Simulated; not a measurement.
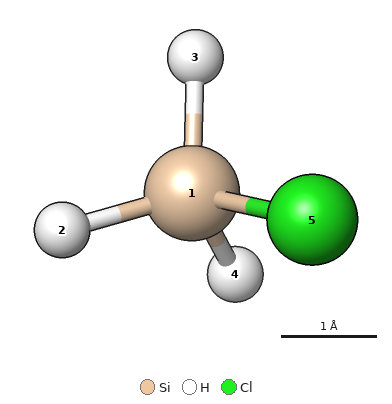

The starting structure (ball-and-stick view, seen at a tilt; atoms are numbered from 1 in the order of the input). Bond lengths as drawn: Cl–Si 2.05 Å and H–Si 1.48 Å.

## Geometry relaxation of SiH3Cl

SiH3Cl, computed with RKS PBE0-D4/def2-TZVP.

Figures and captions count atoms from 1; the log counts them from 0 in places.

### Input
```yaml
crystal:
  periodic: [false, false, false]
  atoms:
    - {symbol: Si, position_ang: [-1.493547, 0.675594, 1.831824]}
    - {symbol: H, position_ang: [-2.108726, 1.153423, 3.091411]}
    - {symbol: H, position_ang: [-2.394580, -0.277282, 1.145332]}
    - {symbol: H, position_ang: [-0.181873, 0.045742, 2.105552]}
    - {symbol: Cl, position_ang: [-1.195945, 2.296335, 0.604999]}
basis:
  gaussian: {orbitals: def2-TZVP}
hamiltonian: {xc: pbe0, dispersion: d4}
relax: {f_tol: 0.005, max_steps: 200}
```

Command:
```bash
dft run in.yaml --threads 8 --pin off --events-out ev --progress --plain --max-ram 19148MiB
```

### Log
```
Functional definition: PBE0
  name "PBE0"
  cite "Adamo & Barone, J. Chem. Phys. 110, 6158 (1999) doi:10.1063/1.478522"
  cite "Perdew, Burke & Ernzerhof, Phys. Rev. Lett. 77, 3865 (1996) doi:10.1103/PhysRevLett.77.3865"
  parent pbe
  parameter a = 0.25
  parameter kappa = 0.804
  parameter beta = 0.06672455060314922
  exchange = (1 - a)*pbe_x(kappa = kappa, mu = beta*pi^2/3) + a*exact_x
  correlation = pbe_c(beta = beta)
668 factors; their error is unknown
mean field evaluation 1: about -20442.9751 eV, gradient 1.0e1 eV
mean field evaluation 2: about -20443.1900 eV, gradient 6.3e0 eV
mean field evaluation 4: about -20443.2636 eV, gradient 1.6e-1 eV
mean field evaluation 8: about -20443.3341 eV, gradient 2.2e-2 eV
mean field -20443.33413724 eV, -751.2786725538 hartree, gradient 1.5e-5 eV, S^2 0.000000; 0 other end points of the search recorded, 0 dependent functions left out
the calculation of the forces begins
reference -20443.33416365 eV, -751.2786735247 hartree; 17, 17 occupied and 75, 75 virtual orbitals, 668 factors
relax step   1: F+E_penalty+E_count = -20443.39645284 eV  Δ(F+E_penalty+E_count) = +0.000e0 eV  max|allowed force component| = 4.000e-2 eV/Å  Δτ_max = 0.0000 Å  (22 SCF iters, accepted)
these checks for a lower state are left out or cut short: starts, cluster_reference, orbital_swaps, neighbouring_geometries, increment
668 factors; their error is unknown
mean field evaluation 16: about -20443.3341 eV, gradient 1.7e-1 eV
mean field -20443.33418888 eV, -751.2786744519 hartree, gradient 9.9e-6 eV, S^2 0.000000; 0 other end points of the search recorded, 0 dependent functions left out
the calculation of the forces begins
reference -20443.33421529 eV, -751.2786754224 hartree; 17, 17 occupied and 75, 75 virtual orbitals, 668 factors
relax step   2: F+E_penalty+E_count = -20443.39650410 eV  Δ(F+E_penalty+E_count) = -5.126e-5 eV  max|allowed force component| = 6.216e-3 eV/Å  Δτ_max = 0.0038 Å  (20 SCF iters, accepted)
these checks for a lower state are left out or cut short: starts, cluster_reference, orbital_swaps, neighbouring_geometries, increment
668 factors; their error is unknown
mean field -20443.33419747 eV, -751.2786747673 hartree, gradient 3.3e-5 eV, S^2 0.000000; 0 other end points of the search recorded, 0 dependent functions left out
the calculation of the forces begins
reference -20443.33422388 eV, -751.2786757378 hartree; 17, 17 occupied and 75, 75 virtual orbitals, 668 factors
relax step   3: F+E_penalty+E_count = -20443.39651447 eV  Δ(F+E_penalty+E_count) = -1.037e-5 eV  max|allowed force component| = 5.540e-4 eV/Å  Δτ_max = 0.0013 Å  (18 SCF iters, accepted)
668 factors; their error is unknown
mean field evaluation 32: about -20443.2635 eV, gradient 2.8e-2 eV
```

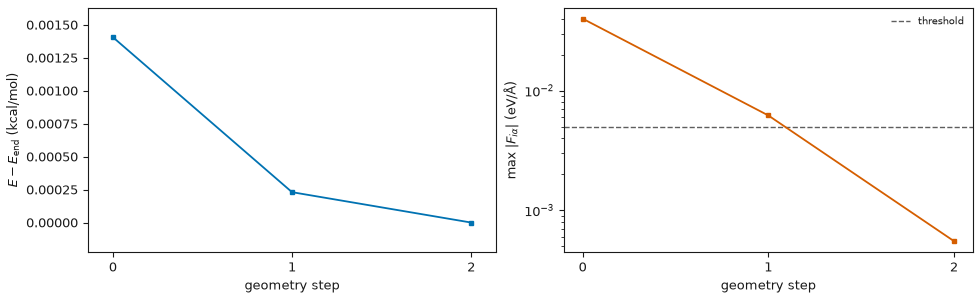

Progress of the relaxation, step by step (the first geometry is step 0 here and step 1 in the log). No atom moves by more than 0.005 Å after the best rigid fit. The energy falls by next to nothing (0.0 kcal/mol) in 2 geometry steps. The largest force component goes from 0.04 to 0.00055 eV/Å.

```
mean field -20443.33419747 eV, -751.2786747673 hartree, gradient 3.3e-5 eV, S^2 0.000000; 1 other end points of the search recorded, 0 dependent functions left out
the calculation of the forces begins
reference -20443.33422388 eV, -751.2786757378 hartree; 17, 17 occupied and 75, 75 virtual orbitals, 668 factors
Total energy: -20443.39654088 eV, -751.2809658453 hartree
Atom 0 at    -1.493572     0.677598     1.832718 Å, force     0.000032     0.000243    -0.000197 eV/Å
Atom 1 at    -2.109552     1.151659     3.093057 Å, force     0.000125     0.000121    -0.000303 eV/Å
Atom 2 at    -2.393622    -0.276282     1.145234 Å, force     0.000204     0.000089     0.000072 eV/Å
Atom 3 at    -0.182398     0.045634     2.104860 Å, force    -0.000226     0.000079    -0.000126 eV/Å
Atom 4 at    -1.195527     2.295203     0.603249 Å, force    -0.000134    -0.000532     0.000554 eV/Å
Dipole moment:    -0.038057    -0.206557     0.156999 e Å
```

### Trajectory as extended XYZ (Å, eV, eV/Å), 3 frames, from step=1 to step=3
```
5
Properties=species:S:1:pos:R:3:forces:R:3 step=1 energy=-20443.39645
Si   -1.4935    0.6756    1.8318    0.0021   0.0400   0.0114
H    -2.1087    1.1534    3.0914   -0.0009  -0.0113  -0.0010
H    -2.3946   -0.2773    1.1453   -0.0009  -0.0066  -0.0058
H    -0.1819    0.0457    2.1056    0.0000  -0.0065  -0.0045
Cl   -1.1959    2.2963    0.6050   -0.0004  -0.0157  -0.0001
5
Properties=species:S:1:pos:R:3:forces:R:3 step=2 energy=-20443.39650
Si   -1.4936    0.6782    1.8332    0.0016  -0.0019  -0.0050
H    -2.1099    1.1508    3.0940    0.0016   0.0038  -0.0029
H    -2.3931   -0.2756    1.1452   -0.0036  -0.0022  -0.0003
H    -0.1827    0.0456    2.1046    0.0017   0.0013   0.0020
Cl   -1.1953    2.2948    0.6022   -0.0013  -0.0009   0.0062
5
Properties=species:S:1:pos:R:3:forces:R:3 step=3 energy=-20443.39651
Si   -1.4936    0.6776    1.8327    0.0000   0.0002  -0.0002
H    -2.1096    1.1517    3.0931    0.0001   0.0001  -0.0003
H    -2.3936   -0.2763    1.1452    0.0002   0.0001   0.0001
H    -0.1824    0.0456    2.1049   -0.0002   0.0001  -0.0001
Cl   -1.1955    2.2952    0.6032   -0.0001  -0.0005   0.0006
```

### Key numbers

| quantity | value |
| --- | --- |
| outcome | converged |
| total energy | −20443.3965 eV |
| mean-field energy | −20443.3342 eV |
| dispersion energy | −0.0623 eV |
| SCF solution under orbital rotations | stable |
| largest force (length of the vector) at the end | 0.001 eV/Å |
| dipole moment | 1.26 D |
| hardware | 8 threads of Intel Xeon, 31 GiB of memory available, shared host |
| wall time | 0.85 s (CPU time 4.3 s) |
| peak memory | 0.56 GiB |
